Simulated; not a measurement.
**Geometry relaxation of C2H7GaO**

- system: C2H7GaO
- method: RKS PBE0-D4/def2-SVP

The input holds or restrains some coordinates. Forces given for the steps count only the free coordinates. Figures and captions count atoms from 1; the log counts them from 0 in places.

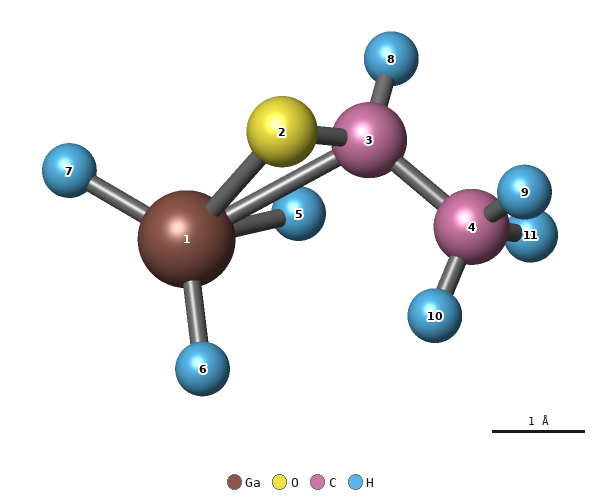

Figure 1. The starting structure (ball-and-stick view, seen at a tilt; atoms are numbered from 1 in the order of the input). Sticks mark near contacts. Bond lengths as drawn: C–C 1.49 Å, C–Ga 2.29 Å, C–H 1.09 Å, C–O 1.28 Å, Ga–H 1.53 to 1.68 Å and Ga–O 1.90 Å.

## Results in brief

```tsv
quantity	value
outcome	converged under the restraints of the input
total energy	−56590.4560 eV
mean-field energy	−56590.2792 eV
dispersion energy	−0.1768 eV
SCF solution under orbital rotations	stable
largest force (length of the vector) at the end, held atoms and coordinates included	1.223 eV/Å
dipole moment	2.66 D
hardware	4 threads of Arm Neoverse V2, 23 GiB of memory available, shared host
wall time	17 s (CPU time 60 s)
peak memory	0.26 GiB
```

## Input file
```yaml
crystal:
  periodic: [false, false, false]
  atoms:
    - {symbol: Ga, position_ang: [0.503000, 1.619900, 0.420600]}
    - {symbol: O, position_ang: [1.374700, -0.031000, 0.075100]}
    - {symbol: C, position_ang: [0.349400, -0.426600, -0.587900]}
    - {symbol: C, position_ang: [-0.669900, -1.297100, 0.074000]}
    - {symbol: H, position_ang: [-0.566300, 1.028100, -0.735700]}
    - {symbol: H, position_ang: [-0.179100, 1.524300, 1.796300]}
    - {symbol: H, position_ang: [1.423600, 2.710200, -0.124600]}
    - {symbol: H, position_ang: [0.467300, -0.560100, -1.668200]}
    - {symbol: H, position_ang: [-0.212900, -2.271500, 0.251300]}
    - {symbol: H, position_ang: [-0.936500, -0.871400, 1.045600]}
    - {symbol: H, position_ang: [-1.553200, -1.424800, -0.546600]}
basis:
  gaussian: {orbitals: def2-SVP}
hamiltonian: {xc: pbe0, dispersion: d4}
relax: {f_tol: 0.04, max_steps: 150, escape_saddle: false, constraints: [{distance: [0, 4]}, {distance: [0, 1]}, {distance: [2, 4]}]}
```

Launch command:
```bash
dft run in.yaml --threads 4 --pin off --events-out ev --progress --plain --max-ram 9574MiB
```

## What the program printed
```
Functional definition: PBE0
  name "PBE0"
  cite "Adamo & Barone, J. Chem. Phys. 110, 6158 (1999) doi:10.1063/1.478522"
  cite "Perdew, Burke & Ernzerhof, Phys. Rev. Lett. 77, 3865 (1996) doi:10.1103/PhysRevLett.77.3865"
  parent pbe
  parameter a = 0.25
  parameter kappa = 0.804
  parameter beta = 0.06672455060314922
  exchange = (1 - a)*pbe_x(kappa = kappa, mu = beta*pi^2/3) + a*exact_x
  correlation = pbe_c(beta = beta)
1197 factors; integrals over basis functions are off by at most 3.7e-4 eV
mean field evaluation 1: about -56584.6867 eV, gradient 5.3e1 eV
mean field evaluation 2: about -56576.8210 eV, gradient 8.2e1 eV
mean field evaluation 4: about -56590.1469 eV, gradient 3.4e0 eV
mean field evaluation 8: about -56590.1903 eV, gradient 3.7e-2 eV
mean field evaluation 16: about -56590.1903 eV, gradient 9.5e-6 eV
mean field -56590.19027895 eV, -2079.6511345426 hartree, gradient 9.5e-6 eV, S^2 0.000000; 0 other end points of the search recorded, 0 dependent functions left out
the calculation of the forces begins
reference -56590.19030994 eV, -2079.6511356817 hartree; 29, 29 occupied and 80, 80 virtual orbitals, 1197 factors
relax step   1: F+E_penalty+E_count = -56590.36996621 eV  Δ(F+E_penalty+E_count) = +0.000e0 eV  max|allowed force component| = 5.099e-1 eV/Å  Δτ_max = 0.0000 Å  (27 SCF iters, accepted)
  distance Ga 0 - H 4 held at 1.682456 Å   reaction = -4.0188e-1 eV/Å
  distance Ga 0 - O 1 held at 1.898605 Å   reaction = -1.0262e0 eV/Å
  distance C 2 - H 4 held at 1.725255 Å   reaction = +4.0775e-1 eV/Å
these checks for a lower state are left out or cut short: starts, cluster_reference, orbital_swaps, neighbouring_geometries, increment
1197 factors; integrals over basis functions are off by at most 4.1e-4 eV
mean field -56590.24979925 eV, -2079.6533218734 hartree, gradient 1.6e-5 eV, S^2 0.000000; 0 other end points of the search recorded, 0 dependent functions left out
[... from here on the field's lines of each further geometry are left out, up to the last ...]
relax step   2: F+E_penalty+E_count = -56590.42886436 eV  Δ(F+E_penalty+E_count) = -5.890e-2 eV  max|allowed force component| = 2.232e-1 eV/Å  Δτ_max = 0.1134 Å  (30 SCF iters, accepted)
relax step   3: F+E_penalty+E_count = -56590.44172642 eV  Δ(F+E_penalty+E_count) = -1.286e-2 eV  max|allowed force component| = 1.720e-1 eV/Å  Δτ_max = 0.0486 Å  (26 SCF iters, accepted)
relax step   4: F+E_penalty+E_count = -56590.43992917 eV  Δ(F+E_penalty+E_count) = +1.797e-3 eV  max|allowed force component| = 3.976e-1 eV/Å  Δτ_max = 0.1182 Å  (28 SCF iters, rejected (line search))
relax step   5: F+E_penalty+E_count = -56590.44843476 eV  Δ(F+E_penalty+E_count) = -6.708e-3 eV  max|allowed force component| = 4.935e-2 eV/Å  Δτ_max = 0.0577 Å  (27 SCF iters, accepted)
relax step   6: F+E_penalty+E_count = -56590.45417148 eV  Δ(F+E_penalty+E_count) = -5.737e-3 eV  max|allowed force component| = 1.327e-1 eV/Å  Δτ_max = 0.0980 Å  (27 SCF iters, accepted)
relax step   7: F+E_penalty+E_count = -56590.45368425 eV  Δ(F+E_penalty+E_count) = +4.872e-4 eV  max|allowed force component| = 1.186e-1 eV/Å  Δτ_max = 0.0191 Å  (28 SCF iters, rejected (line search))
relax step   8: F+E_penalty+E_count = -56590.45483005 eV  Δ(F+E_penalty+E_count) = -6.586e-4 eV  max|allowed force component| = 1.975e-2 eV/Å  Δτ_max = 0.0093 Å  (26 SCF iters, accepted)
the calculation of the forces begins
reference -56590.27917689 eV, -2079.6544014818 hartree; 29, 29 occupied and 80, 80 virtual orbitals, 1197 factors
relax step   9: F+E_penalty+E_count = -56590.45594164 eV  Δ(F+E_penalty+E_count) = -1.112e-3 eV  max|allowed force component| = 2.040e-2 eV/Å  Δτ_max = 0.0631 Å  (27 SCF iters, accepted)
  distance Ga 0 - H 4 held at 1.682456 Å   reaction = -4.3954e-1 eV/Å
  distance Ga 0 - O 1 held at 1.898605 Å   reaction = -1.0881e0 eV/Å
  distance C 2 - H 4 held at 1.725255 Å   reaction = +6.4992e-1 eV/Å
1197 factors; integrals over basis functions are off by at most 3.9e-4 eV
mean field evaluation 64: about -56589.8241 eV, gradient 1.5e1 eV
```

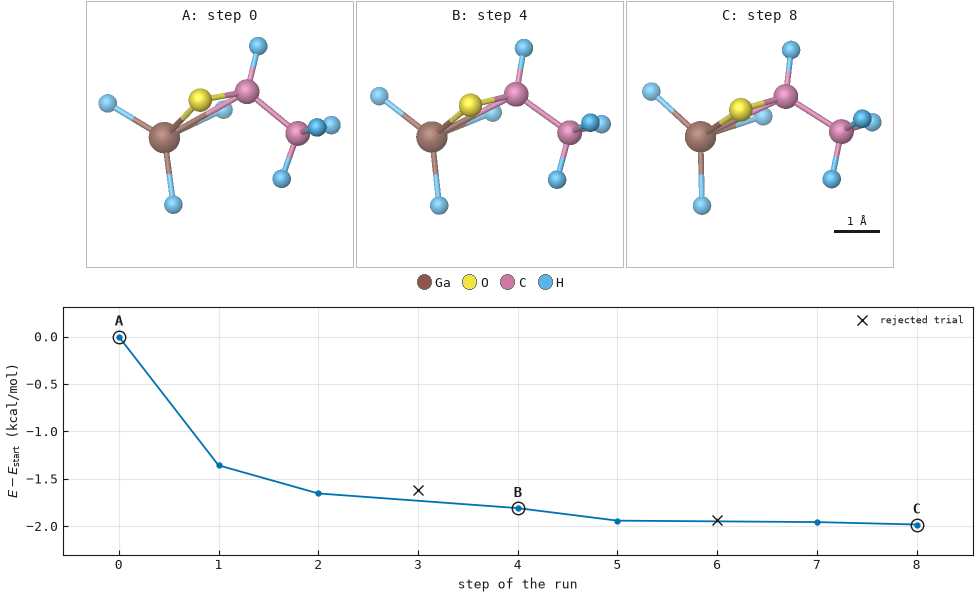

Figure 2. Frames of the restrained relaxation (ball-and-stick view, seen at a tilt) above the curves, on which the letters mark them (the first geometry is step 0 here and step 1 in the log).

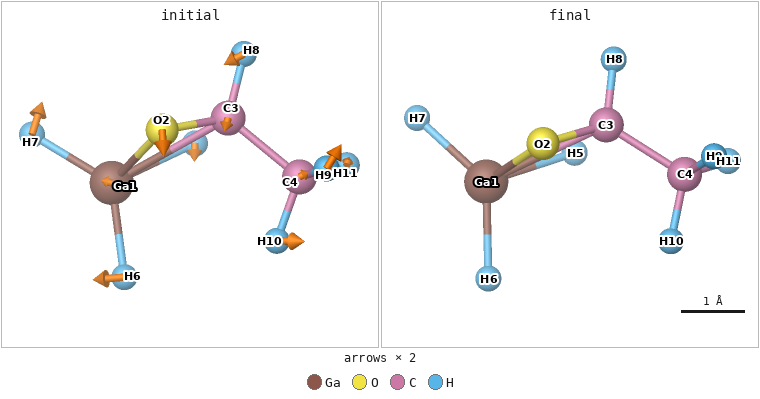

Figure 3. Before (left) and after (right) the restrained relaxation, at one scale (ball-and-stick view, seen at a tilt). The orange arrows give the displacements, magnified 2 times. The energy falls by 1.98 kcal/mol in 8 geometry steps. Largest force component: 0.51 eV/Å at the start, 0.02 eV/Å at the end. The line search rejected the trial steps at points 3, 6 (counted from 0) and went back. H7 moves most after the best rigid fit: 0.29 Å. Largest moves by element: H 0.29 Å, O 0.23 Å, C 0.12 Å, Ga 0.09 Å. Among the contacts that change: Ga1–H7 1.528 → 1.560 Å, Ga1–H6 1.538 → 1.561 Å, C3–H8 1.095 → 1.109 Å, O2–C3 1.283 → 1.289 Å. Among the angles that change: Ga1–C3–H8 122.5° → 111.4°, Ga1–C3–C4 111.8° → 121.8°, C3–Ga1–H7 121.5° → 115.4°. (Atoms are counted from 1 in the order of the input.)

```
mean field -56590.27914565 eV, -2079.6544003337 hartree, gradient 8.1e-5 eV, S^2 0.000000; 1 other end points of the search recorded, 0 dependent functions left out
the calculation of the forces begins
reference -56590.27917689 eV, -2079.6544014818 hartree; 29, 29 occupied and 80, 80 virtual orbitals, 1197 factors
Total energy: -56590.45597288 eV, -2079.6608986145 hartree
Atom 0 at     0.570205     1.680400     0.423389 Å, force    -0.114088     1.168281     0.344964 eV/Å
Atom 1 at     1.317056    -0.060112     0.290973 Å, force     0.410178    -1.006631    -0.093833 eV/Å
Atom 2 at     0.340491    -0.412702    -0.472310 Å, force    -0.342387     0.541651    -0.021983 eV/Å
Atom 3 at    -0.687700    -1.375372     0.028596 Å, force    -0.001134     0.002457     0.005966 eV/Å
Atom 4 at    -0.606512     1.025015    -0.584811 Å, force     0.056949    -0.718207    -0.213382 eV/Å
Atom 5 at    -0.103463     1.791370     1.827644 Å, force     0.000314     0.003233    -0.017047 eV/Å
Atom 6 at     1.427696     2.676954    -0.416407 Å, force    -0.011687    -0.007050     0.003942 eV/Å
Atom 7 at     0.505278    -0.404805    -1.568937 Å, force    -0.003706     0.005887     0.004556 eV/Å
Atom 8 at    -0.211310    -2.371525     0.041066 Å, force    -0.000270     0.012035    -0.000134 eV/Å
Atom 9 at    -0.984322    -1.132153     1.058092 Å, force     0.003310    -0.004070    -0.014637 eV/Å
Atom 10 at    -1.567321    -1.417069    -0.627394 Å, force     0.002521     0.002412     0.001587 eV/Å
Dipole moment:    -0.321107    -0.385115    -0.234546 e Å
```

## Trajectory as extended XYZ (Å, eV, eV/Å), 9 frames, from step=1 to step=9
```
11
Properties=species:S:1:pos:R:3:forces:R:3 step=1 energy=-56590.36997
Ga    0.5030    1.6199    0.4206   -0.0993   0.8952   0.3890
O     1.3747   -0.0310    0.0751    0.6241  -1.0672   0.0056
C     0.3494   -0.4266   -0.5879   -0.1674   0.3029   0.3566
C    -0.6699   -1.2971    0.0740    0.0562   0.4267   0.0484
H    -0.5663    1.0281   -0.7357    0.0023  -0.5737  -0.2714
H    -0.1791    1.5243    1.7963   -0.2897  -0.0546   0.3083
H     1.4236    2.7102   -0.1246    0.1689   0.3750  -0.3338
H     0.4673   -0.5601   -1.6682   -0.0662   0.1555  -0.5099
H    -0.2129   -2.2715    0.2513    0.2279  -0.3642   0.0162
H    -0.9365   -0.8714    1.0456   -0.1140  -0.0423   0.1775
H    -1.5532   -1.4248   -0.5466   -0.3427  -0.0530  -0.1865
11
Properties=species:S:1:pos:R:3:forces:R:3 step=2 energy=-56590.42886
Ga    0.5505    1.6189    0.4256   -0.2032   1.2055   0.4064
O     1.3878   -0.0610    0.1400    0.5388  -1.0596  -0.0102
C     0.3646   -0.4336   -0.5430   -0.5099   0.6720  -0.2981
C    -0.6761   -1.3156    0.0778    0.1225   0.0745   0.0048
H    -0.5293    1.0310   -0.7228   -0.0139  -0.6457  -0.1329
H    -0.2232    1.5496    1.7807    0.0218   0.0129   0.0290
H     1.4128    2.7350   -0.2347    0.0006  -0.0146  -0.0216
H     0.4511   -0.4590   -1.6502    0.0555  -0.1472   0.1077
H    -0.2256   -2.3142    0.1943    0.0269  -0.0643  -0.0178
H    -0.9412   -0.9528    1.0816    0.0055  -0.0281  -0.0339
H    -1.5712   -1.3981   -0.5495   -0.0446  -0.0052  -0.0335
11
Properties=species:S:1:pos:R:3:forces:R:3 step=3 energy=-56590.44173
Ga    0.5609    1.6356    0.4255   -0.1572   1.2054   0.4509
O     1.3707   -0.0627    0.1716    0.5034  -0.9211  -0.0519
C     0.3546   -0.4206   -0.5326   -0.4236   0.4173  -0.2279
C    -0.6804   -1.3246    0.0655    0.0218   0.0311   0.0188
H    -0.5548    1.0378   -0.6828    0.0572  -0.7448  -0.2233
H    -0.1985    1.5892    1.7944    0.0499   0.0380  -0.0273
H     1.4178    2.7380   -0.2760   -0.0430  -0.0742   0.0172
H     0.4768   -0.4775   -1.6370   -0.0269   0.0398   0.1290
H    -0.2190   -2.3240    0.1611   -0.0107   0.0381  -0.0352
H    -0.9529   -0.9883    1.0773    0.0111  -0.0244  -0.0603
H    -1.5751   -1.4030   -0.5671    0.0179  -0.0052   0.0099
11
Properties=species:S:1:pos:R:3:forces:R:3 step=4 energy=-56590.43993 accepted=F
Ga    0.5550    1.6658    0.4435   -0.0996   0.9746   0.2111
O     1.3539   -0.0422    0.2220    0.1787  -1.2643  -0.3109
C     0.3558   -0.4176   -0.5133   -0.2508   0.8533   0.3572
C    -0.6798   -1.3422    0.0456    0.1301   0.0084  -0.0463
H    -0.5894    1.0225   -0.6087    0.0491  -0.7069  -0.3257
H    -0.1802    1.6719    1.8141    0.0097   0.0639   0.0873
H     1.4362    2.6608   -0.3637   -0.0394   0.1149   0.0363
H     0.4887   -0.4389   -1.6108    0.0575   0.0223  -0.0711
H    -0.2140   -2.3401    0.1075   -0.0043  -0.0404   0.0179
H    -0.9586   -1.0336    1.0605   -0.0289  -0.0350   0.0565
H    -1.5675   -1.4065   -0.5968   -0.0020   0.0093  -0.0123
11
Properties=species:S:1:pos:R:3:forces:R:3 step=5 energy=-56590.44843
Ga    0.5599    1.6466    0.4274   -0.1482   1.1507   0.4117
O     1.3591   -0.0606    0.2012    0.4083  -0.9952  -0.1384
C     0.3529   -0.4207   -0.5202   -0.3531   0.5398  -0.0398
C    -0.6821   -1.3363    0.0559    0.0282   0.0163  -0.0083
H    -0.5661    1.0326   -0.6615    0.0509  -0.7321  -0.2178
H    -0.1731    1.6392    1.8081    0.0174   0.0247  -0.0109
H     1.4170    2.7187   -0.3111   -0.0126  -0.0152  -0.0035
H     0.4838   -0.4593   -1.6214    0.0046   0.0174   0.0408
H    -0.2183   -2.3355    0.1331   -0.0081   0.0162  -0.0172
H    -0.9597   -1.0182    1.0708    0.0011  -0.0204  -0.0195
H    -1.5732   -1.4065   -0.5823    0.0117  -0.0025   0.0031
11
Properties=species:S:1:pos:R:3:forces:R:3 step=6 energy=-56590.45417
Ga    0.5691    1.6648    0.4282   -0.1358   1.1522   0.3679
O     1.3375   -0.0626    0.2539    0.3452  -1.0095  -0.1746
C     0.3470   -0.4168   -0.4946   -0.3337   0.5935   0.0862
C    -0.6852   -1.3588    0.0397    0.0242  -0.0076  -0.0121
H    -0.5888    1.0278   -0.6131    0.0619  -0.7427  -0.2314
H    -0.1408    1.7310    1.8192    0.0271   0.0047  -0.0213
H     1.4228    2.6933   -0.3756   -0.0096  -0.0120   0.0113
H     0.4959   -0.4264   -1.5925    0.0177   0.0077  -0.0095
H    -0.2154   -2.3581    0.0770   -0.0135   0.0278  -0.0003
H    -0.9707   -1.0830    1.0645    0.0037  -0.0176  -0.0213
H    -1.5715   -1.4113   -0.6069    0.0127   0.0035   0.0051
11
Properties=species:S:1:pos:R:3:forces:R:3 step=7 energy=-56590.45368 accepted=F
Ga    0.5647    1.6693    0.4243   -0.1289   1.1664   0.3646
O     1.3304   -0.0603    0.2607    0.4885  -0.9718  -0.0648
C     0.3437   -0.4175   -0.4846   -0.2668   0.5951  -0.1469
C    -0.6820   -1.3607    0.0380   -0.1186  -0.0710   0.0668
H    -0.5964    1.0238   -0.6080    0.0600  -0.7073  -0.2136
H    -0.1267    1.7434    1.8229    0.0051   0.0072  -0.0142
H     1.4242    2.6901   -0.3823   -0.0136  -0.0056  -0.0025
H     0.4910   -0.4319   -1.5839    0.0335   0.0454   0.0101
H    -0.2128   -2.3594    0.0686   -0.0060  -0.0026  -0.0091
H    -0.9757   -1.0956    1.0624   -0.0064  -0.0120   0.0052
H    -1.5603   -1.4012   -0.6182   -0.0469  -0.0437   0.0044
11
Properties=species:S:1:pos:R:3:forces:R:3 step=8 energy=-56590.45483
Ga    0.5680    1.6669    0.4259   -0.1378   1.1550   0.3628
O     1.3341   -0.0621    0.2577    0.4213  -0.9887  -0.1041
C     0.3460   -0.4163   -0.4902   -0.3593   0.5595  -0.0274
C    -0.6852   -1.3606    0.0388   -0.0015  -0.0010  -0.0057
H    -0.5912    1.0271   -0.6121    0.0604  -0.7274  -0.2178
H    -0.1334    1.7365    1.8191    0.0092   0.0065  -0.0018
H     1.4230    2.6923   -0.3782   -0.0002  -0.0021  -0.0035
H     0.4967   -0.4241   -1.5885    0.0076   0.0057   0.0035
H    -0.2151   -2.3588    0.0734    0.0004   0.0008  -0.0038
H    -0.9731   -1.0901    1.0637   -0.0018  -0.0074  -0.0016
H    -1.5698   -1.4110   -0.6097    0.0017  -0.0008  -0.0006
11
Properties=species:S:1:pos:R:3:forces:R:3 step=9 energy=-56590.45594
Ga    0.5702    1.6804    0.4234   -0.1141   1.1683   0.3450
O     1.3171   -0.0601    0.2910    0.4102  -1.0066  -0.0938
C     0.3405   -0.4127   -0.4723   -0.3424   0.5417  -0.0220
C    -0.6877   -1.3754    0.0286   -0.0011   0.0025   0.0060
H    -0.6065    1.0250   -0.5848    0.0569  -0.7182  -0.2134
H    -0.1035    1.7914    1.8276    0.0003   0.0032  -0.0170
H     1.4277    2.6770   -0.4164   -0.0117  -0.0070   0.0039
H     0.5053   -0.4048   -1.5689   -0.0037   0.0059   0.0046
H    -0.2113   -2.3715    0.0411   -0.0003   0.0120  -0.0001
H    -0.9843   -1.1322    1.0581    0.0033  -0.0041  -0.0146
H    -1.5673   -1.4171   -0.6274    0.0025   0.0024   0.0016
```
